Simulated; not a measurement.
# AlNi: a test of stability by relaxation and further scans, part 2 of 2

This session takes AlNi and sets out to disturb the structure and relax it again and break the symmetry and see whether a relaxation comes back.

DFT PBEsol, scalar-relativistic, plane waves, PAW. The steps go on from the part before.

## Step 8: Relaxing from there

input.yaml reads:

```yaml
crystal:
  lattice:
    - [-2.8621655562, 2.8621655562, 2.8621655562]
    - [2.8621655562, -2.8621655562, 2.8621655562]
    - [2.8621655562, 2.8621655562, -2.8621655562]
  atoms:
    - { symbol: Al, position: [0.5078426762, 0.0259266154, 0.4901828789] }
    - { symbol: Al, position: [0.0078426762, 0.5259266154, 0.4901828789] }
    - { symbol: Al, position: [0.0078426762, 0.0259266154, -0.0098171211] }
    - { symbol: Al, position: [0.5078426762, 0.5259266154, -0.0098171211] }
    - { symbol: Ni, position: [0.5078426762, 0.5259266154, 0.4901828789] }
    - { symbol: Ni, position: [0.0078426762, 0.0259266154, 0.4901828789] }
    - { symbol: Ni, position: [-0.0548987335, 0.318513692, 0.0687198477] }
    - { symbol: Ni, position: [0.5078426762, 0.0259266154, -0.0098171211] }
basis:
  ecutwfc: 420
kpoints:
  mp_grid: { grid: [8, 8, 8] }
hamiltonian:
  xc: pbesol
scf:
  occupations: { method: gaussian, width: 0.15 }
output:
  forces: true
  stress: true
  eigenvalues: true
relax:
  adjacent_minimum: "off"
  f_tol: 0.01
  max_steps: 80
  cell: { stress_tol: 0.1 }
```

Command:

```bash
> dft run input.yaml --threads 2 --pin off --max-ram 5120MiB --backend cpu --events-out ev --progress --plain --runs-dir out
```

The log of the run:

```text
Warning: RAYON_NUM_THREADS=2 ignored (pool sized by the plan → 2); use --threads N
Engine: dft, x86_64-unknown-linux-gnu
Pseudopotentials: kind: paw
Pseudopotential: Al, paw, valence charge 3, recommended cutoff 420 eV (normal), Al.paw
Pseudopotential: Ni, paw, valence charge 18, recommended cutoff 420 eV (normal), Ni.paw
Functional definition: PBEsol
  exchange = pbesol_x
  correlation = pbesol_c
Crystal: 8 atoms, lattice volume = 93.787 Å³
Basis set: ecut = 420 eV, 1865 PW (Γ), exchange–correlation on 72×72×72 points (8 copies of the dense FFT grid, shifted against one another)
Bands: 51, of which v1, the nominal top of the filled ones, is band 42 counted from 1 (41 counted from 0)
Symmetry: 1 space group operations
Space group: P1 (ITA 1), of the structure as read, at distance tolerance 4.5e-5 Å
k-points: 260 of 512 (time reversal used)
Non-local potential: Al, projectors of the file, l = 0: 2, l = 1: 2, l = 2: 1
Non-local potential: Ni, projectors of the file, l = 0: 3, l = 1: 2, l = 2: 3, l = 3: 1
PAW form: soft (Blöchl's): semilocal exchange-correlation on the pseudo side does not see the compensation charge
PAW frozen core: Al, regenerated for the run's functional, and the local potential with it (the file was generated under x = pbe(κ = 0.804, μ = 0.2195149727645171), c = pbe(β = 0.06672455060314922))
PAW frozen core: Ni, regenerated for the run's functional, and the local potential with it (the file was generated under x = pbe(κ = 0.804, μ = 0.2195149727645171), c = pbe(β = 0.06672455060314922))
PAW one-centre angular grid: Al, 110 points (default); XC on 64 Gauss nodes
PAW one-centre angular grid: Ni, 590 points (default); XC on 64 Gauss nodes
Initial density: superposition of atomic densities (neutral atoms: chi_scale 0, normalization atom), corrected by the library's trained network
Initial wavefunctions: pseudopotential atomic-orbital guess
Functional: x = pbesol(κ = 0.804, μ = 0.12345679012345678), c = pbesol(β = 0.046)
SCF iter   1: F=—  HF=-25313.552578 eV  |F-HF|=—  |Δ(HF+E_count)|=         —  Δρ=2.16e-2  dr2=2.47e-1  ethr=1.77e-3  ⟨swp⟩=8.3  Hψ=57087  notcnv=0  defer=18
preconditioner: auto → Kerker (q_TF=auto, 2.679 Å⁻¹)  [metal: Δε(μ)=0.004 eV  Ē_g=6.964 eV  σ=0.150 eV  W_gap=0.01  n_scr=18 (ndim 8)  ℏωp=27.6 eV  f_vac=0.000  D(μ)=3.47/eV (n_scr^D=18)]
SCF iter   2: F=—  HF=-25313.519189 eV  |F-HF|=—  |Δ(HF+E_count)|=   3.34e-2  Δρ=8.15e-3  dr2=4.31e-2  ethr=2.95e-4  ⟨swp⟩=2.0  Hψ=16851  notcnv=0  defer=166
SCF iter   3: F=—  HF=-25313.510985 eV  |F-HF|=—  |Δ(HF+E_count)|=   8.20e-3  Δρ=2.16e-3  dr2=6.30e-3  ethr=5.14e-5  ⟨swp⟩=1.3  Hψ=16242  notcnv=0  defer=166
SCF iter   4: F=—  HF=-25313.509857 eV  |F-HF|=—  |Δ(HF+E_count)|=   1.13e-3  Δρ=9.41e-4  dr2=6.60e-4  ethr=7.50e-6  ⟨swp⟩=2.1  Hψ=18199  notcnv=0  defer=166
SCF iter   5: F=—  HF=-25313.509772 eV  |F-HF|=—  |Δ(HF+E_count)|=   8.42e-5  Δρ=5.37e-4  dr2=2.25e-4  ethr=7.85e-7  ⟨swp⟩=2.0  Hψ=23319  notcnv=0  defer=166
SCF iter   6: F=—  HF=-25313.509714 eV  |F-HF|=—  |Δ(HF+E_count)|=   5.80e-5  Δρ=1.50e-4  dr2=1.78e-5  ethr=2.68e-7  ⟨swp⟩=2.0  Hψ=22594  notcnv=0  defer=166
SCF iter   7: F=—  HF=-25313.509697 eV  |F-HF|=—  |Δ(HF+E_count)|=   1.75e-5  Δρ=3.24e-5  dr2=1.46e-6  ethr=2.12e-8  ⟨swp⟩=2.0  Hψ=18260  notcnv=0  defer=167
SCF iter   8: F=—  HF=-25313.509696 eV  |F-HF|=—  |Δ(HF+E_count)|=   3.59e-7  Δρ=1.56e-5  dr2=2.21e-7  ethr=1.74e-9  ⟨swp⟩=2.0  Hψ=19908  notcnv=0  defer=167
SCF iter   9: F=-25313.509696 eV  HF=-25313.509696 eV  |F-HF|=5.22e-8  |Δ(HF+E_count)|=   3.72e-8  Δρ=8.22e-6  dr2=5.77e-8  ethr=1.19e-10  ⟨swp⟩=9.7  Hψ=59459  notcnv=0
SCF 1 converged in 9 iterations: F = -25313.509696 eV  dr2 = 5.77e-8
relax step   1: F+E_penalty+E_count = -25313.50969638 eV  Δ(F+E_penalty+E_count) = +0.000e0 eV  max|allowed force component| = 1.974e1 eV/Å  Δτ_max = 0.0000 Å  P = +36.882 GPa  Ω = 93.787 Å³  (9 SCF iters, dr2 threshold 1.00e-7 eV, accepted)
[... from here on, the SCF cycles and remarks between the steps are left out ...]
relax step   2: F+E_penalty+E_count = -25319.14298139 eV  Δ(F+E_penalty+E_count) = -5.633e0 eV  max|allowed force component| = 8.321e0 eV/Å  Δτ_max = 0.1923 Å  P = +15.381 GPa  Ω = 95.789 Å³  energy of the carried Pulay correction = -1.045e-3 eV  (8 SCF iters, dr2 threshold 8.00e-7 eV, accepted)
relax step   3: F+E_penalty+E_count = -25321.48108714 eV  Δ(F+E_penalty+E_count) = -2.338e0 eV  max|allowed force component| = 4.747e0 eV/Å  Δτ_max = 0.1948 Å  P = +4.905 GPa  Ω = 96.611 Å³  energy of the carried Pulay correction = -1.469e-3 eV  (8 SCF iters, dr2 threshold 8.00e-7 eV, accepted)
relax step   4: F+E_penalty+E_count = -25322.59708578 eV  Δ(F+E_penalty+E_count) = -1.116e0 eV  max|allowed force component| = 2.413e0 eV/Å  Δτ_max = 0.1996 Å  P = -0.155 GPa  Ω = 96.485 Å³  energy of the carried Pulay correction = -1.404e-3 eV  (7 SCF iters, dr2 threshold 8.00e-7 eV, accepted)
relax step   5: F+E_penalty+E_count = -25323.16664381 eV  Δ(F+E_penalty+E_count) = -5.696e-1 eV  max|allowed force component| = 1.353e0 eV/Å  Δτ_max = 0.2000 Å  P = +0.274 GPa  Ω = 94.569 Å³  energy of the carried Pulay correction = -4.107e-4 eV  (8 SCF iters, dr2 threshold 8.00e-7 eV, accepted)
relax step   6: F+E_penalty+E_count = -25323.43089378 eV  Δ(F+E_penalty+E_count) = -2.642e-1 eV  max|allowed force component| = 3.994e-1 eV/Å  Δτ_max = 0.2000 Å  P = +0.338 GPa  Ω = 93.732 Å³  energy of the carried Pulay correction = +2.941e-5 eV  (8 SCF iters, dr2 threshold 8.00e-7 eV, accepted)
relax step   7: F+E_penalty+E_count = -25323.46270604 eV  Δ(F+E_penalty+E_count) = -3.181e-2 eV  max|allowed force component| = 7.031e-3 eV/Å  Δτ_max = 0.0886 Å  P = -0.024 GPa  Ω = 93.825 Å³  energy of the carried Pulay correction = -1.971e-5 eV  (6 SCF iters, dr2 threshold 8.00e-7 eV, accepted)
relax step   8: F+E_penalty+E_count = -25323.46272165 eV  Δ(F+E_penalty+E_count) = -1.561e-5 eV  max|allowed force component| = 7.080e-3 eV/Å  Δτ_max = 0.0000 Å  P = -0.047 GPa  Ω = 93.825 Å³  stress off target by 1.11e-1 GPa  SCF on the basis re-selected at this cell (its energy is not comparable with the rows above)  (6 SCF iters)
relax step   9: F+E_penalty+E_count = -25323.46276998 eV  Δ(F+E_penalty+E_count) = -4.833e-5 eV  max|allowed force component| = 1.816e-4 eV/Å  Δτ_max = 0.0011 Å  P = +0.002 GPa  Ω = 93.798 Å³  energy of the carried Pulay correction = +1.015e-5 eV  (6 SCF iters, dr2 threshold 3.07e-8 eV, accepted)
relax step  10: F+E_penalty+E_count = -25323.46276128 eV  Δ(F+E_penalty+E_count) = +8.705e-6 eV  max|allowed force component| = 1.810e-4 eV/Å  Δτ_max = 0.0000 Å  P = +0.002 GPa  Ω = 93.798 Å³  stress off target by 3.10e-3 GPa  SCF on the basis re-selected at this cell (its energy is not comparable with the rows above)  (8 SCF iters)
basis re-selected at this cell: Δ(F+E_penalty+E_count) = +8.705e-6 eV, ΔP = -0.000 GPa vs the last step (what re-selecting the basis moved, of the pressure what is left beyond the Pulay correction that the steps carried, after the strain that the cell walked since its last selection, with what the two solves' SCF thresholds leave and, on support functions, any second-order correction that the steps lacked; it is no measure of the basis error at this ecutwfc). This SCF's stress stands 3.10e-3 GPa from its target on what of the cell is left free (relax.cell.stress_tol is 1.00e-1 GPa) and its largest allowed force component is 1.81e-4 eV/Å (relax.f_tol is 1.00e-2 eV/Å): within both
SCF converged after 8 iterations
Free energy (F): -25323.462761 eV
Harris-Foulkes:  -25323.462761 eV  (|F-HF|=3.64e-12)
Internal energy: -25323.421221 eV  (E = F + TS)
E sigma→0 (E₀):  -25323.441991 eV
Entropy (-TS):   -0.041540 eV (-5.193 meV/atom)
Fermi energy:    14.180687 eV
--- Per-component energies (eV) ---
  E_band       = -1326.389328
  E_kinetic    = 1248.556692
  E_local      = -17675.957151  (includes V_loc(G=0)·N_el)
  E_nonlocal   = 2594.731791
  E_hartree    = 7601.064227
  E_xc         = -503.653190
  E_vxc        = -564.598288  (∫ρ·V_xc dr)
  E_paw        = -8211.107769  (= ΣΔE_a)
  E_vpaw       = -2131.252380  (= ΣTr[D̂ρ^β])
  E_aug_tail   = 0.001559  (compensation charges beyond the density's cutoff)
  E_ewald      = -10377.923091
  E_core_change = 0.865711  (= ΣΔE_core)
  E_smearing   = -0.041540  (= −TS)
  E_closure    = -0.000000  (closes the sum)
  Σ components = -25323.462761   (vs F -25323.462761, Δ=0.00e0)
--- Forces (eV/Å), atoms counted from 1 ---
  atom   1  Al    -0.00000259     0.00001704    -0.00001369
  atom   2  Al     0.00009708    -0.00002063     0.00006437
  atom   3  Al    -0.00018099     0.00005006     0.00010679
  atom   4  Al    -0.00000481     0.00004630    -0.00000612
  atom   5  Ni    -0.00001073    -0.00000630    -0.00001613
  atom   6  Ni    -0.00001994     0.00000430    -0.00002523
  atom   7  Ni     0.00010514    -0.00003999     0.00001431
  atom   8  Ni     0.00001684    -0.00005076    -0.00012428
  max |Σ_I F_I| component: 9.09e-9 eV/Å
--- Stress (GPa, compression-positive) ---
        0.003079      -0.000048       0.000156
       -0.000048       0.001911      -0.000305
        0.000156      -0.000305       0.001572
  P = ⅓ Tr σ = 0.0022 GPa (0.022 kbar)
--- Band table (eV; the first three rows and the last of 260) ---
  k-point 0: bands = ["-88.8551", "-88.8520", "-88.8520", "-88.8520", "-49.4259", "-49.4259", "-49.4259", "-49.4259", "-49.4259", "-49.4259", "-49.4031", "-49.4031", "-49.4031", "-49.3993", "-49.3993", "-49.3993", "2.8882", "8.7776", "8.7777", "8.7777", "10.7000", "10.7000", "10.7001", "10.8492", "10.8492", "11.2324", "11.2325", "11.2325", "11.2325", "11.2326", "11.2326", "12.0598", "12.0598", "12.0598", "12.0598", "12.0599", "12.0599", "12.6163", "12.6163", "12.6163", "13.1624", "13.1624", "13.1624", "15.6642", "15.6644", "15.6644", "16.7958", "16.7959", "16.7960", "19.7418", "19.7419"]
[... 3 lines left out ...]
--- Relaxed structure (8 steps of the walk, 8 accepted, 2 SCFs on fresh bases) ---
  F+E_penalty+E_count = -25323.46276128 eV   max|allowed force component| = 1.810e-4 eV/Å   (the final SCF, on the basis selected at the relaxed cell)
  cell:  # Å, volume = 93.7977 Å³
    - [-2.862241278538792, 2.8622836838554995, 2.862297930414641]
    - [2.8622375159711098, -2.8622763334340227, 2.862286817425482]
    - [2.8622424278759935, 2.862277482771224, -2.862290579993165]
  atoms:
    - { symbol: Al, position: [0.4999985065931758, -3.141413391589272e-7, 0.4999977635104605] }
    - { symbol: Al, position: [1.0494756497199445e-7, 0.49999759978301156, 0.4999989866813598] }
    - { symbol: Al, position: [-2.333967453023508e-6, 5.210418486696163e-7, 3.905181575612279e-6] }
    - { symbol: Al, position: [0.5000002853191998, 0.5000013479831598, -6.758372235357362e-7] }
    - { symbol: Ni, position: [0.5000018479215687, 0.5000016262496217, 0.5000000395908224] }
    - { symbol: Ni, position: [4.551273752317897e-7, 1.0309807801922588e-7, 0.5000033063914645] }
    - { symbol: Ni, position: [-8.991742486696985e-8, 0.499996437047174, -2.431747734283298e-6] }
    - { symbol: Ni, position: [0.5000012238759931, 2.6787384450055463e-6, -8.937707251192455e-7] }
```

Wall time 11 min (2 threads of Intel Xeon Platinum 8175M at 2.50GHz (Skylake/Cascade Lake), shared host); peak memory 1.1 GiB.

The steps of the relaxation:

| step | E - E(step 1) (eV/cell) | largest force component (eV/Å) | pressure (GPa) | volume (Å³) |
| --- | --- | --- | --- | --- |
| 1 | 0.0000 | 19.7362 | 36.88 | 93.79 |
| 2 | -5.6333 | 8.3214 | 15.38 | 95.79 |
| 3 | -7.9714 | 4.7472 | 4.91 | 96.61 |
| 4 | -9.0874 | 2.4125 | -0.16 | 96.48 |
| 5 | -9.6569 | 1.3526 | 0.27 | 94.57 |
| 6 | -9.9212 | 0.3994 | 0.34 | 93.73 |
| 7 | -9.9530 | 0.0070 | -0.02 | 93.82 |
| 8 | -9.9530 | 0.0071 | -0.05 | 93.82 |
| 9 | -9.9531 | 0.0002 | 0.00 | 93.80 |
| 10 | -9.9531 | 0.0002 | 0.00 | 93.80 |

Step 1 is the start. Steps 8, 10 each repeat the geometry before them on a plane-wave basis chosen anew, so the energy can jump there without any move.

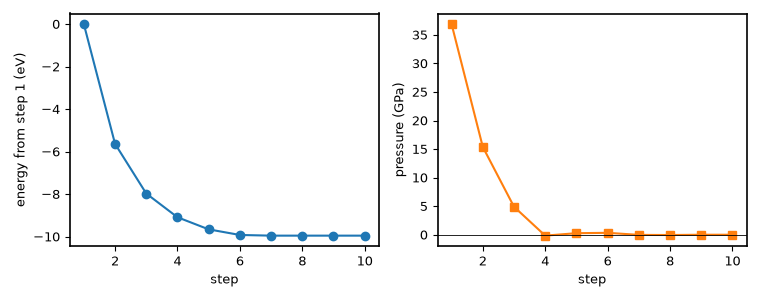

Energy and pressure along the relaxation.

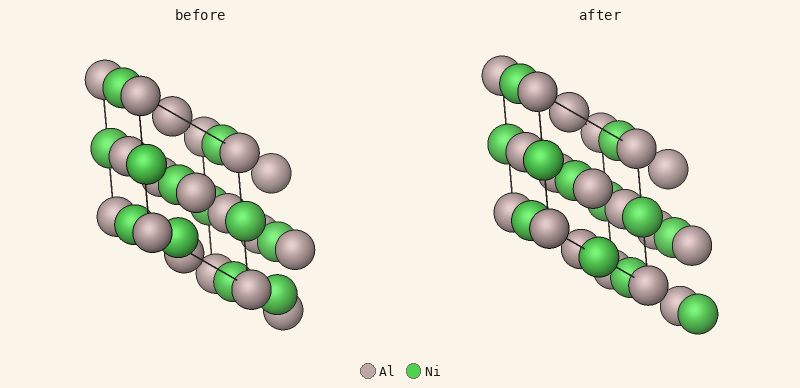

Before and after, at one scale.

|  | before | after | change |
| --- | --- | --- | --- |
| a (Å) | 4.957 | 4.958 | 0.0 % |
| b (Å) | 4.957 | 4.958 | 0.0 % |
| c (Å) | 4.957 | 4.958 | 0.0 % |
| volume (Å³/atom) | 11.72 | 11.72 | 0.0 % |
| shortest distance (Å) | 1.535 | 2.479 | +61.4 % |
| space group (0.01 Å) | P1 | Pm-3m | changed |

## Step 9: Summary of results

The summary covers parts 1 to 2. Changes of volume or cell count from the first structure of part 1.

| quantity | value |
| --- | --- |
| cost of the disturbance (test of stability by relaxation, step 3) | 15.7 meV/atom |
| end of the relaxation, from the reference (test of stability by relaxation, step 3) | +0.0 meV/atom |
| final space group (test of stability by relaxation, step 3) | Pm-3m (tolerance 0.05 Å; reference Pm-3m) |
| cost of the disturbance (symmetry broken, then relaxed, step 6) | 1244.1 meV/atom |
| end of the relaxation, from the reference (symmetry broken, then relaxed, step 6) | -0.0 meV/atom |
| final space group (symmetry broken, then relaxed, step 6) | Pm-3m (tolerance 0.05 Å; reference Pm-3m) |
| volume change (symmetry broken, then relaxed, step 6) | +0.01 % |

In words: Test of stability by relaxation, step 3: it comes back to the reference (within 1.5 meV/atom), so the structure resists this disturbance. Symmetry broken, then relaxed, step 6: it comes back to the reference (within 1.5 meV/atom), so the structure resists this disturbance. The final runs have no spin polarisation, so a magnetic state may lie lower. Where forces pass 15 eV/Å atoms stand far too close, the PAW spheres overlap strongly and those numbers are rough.
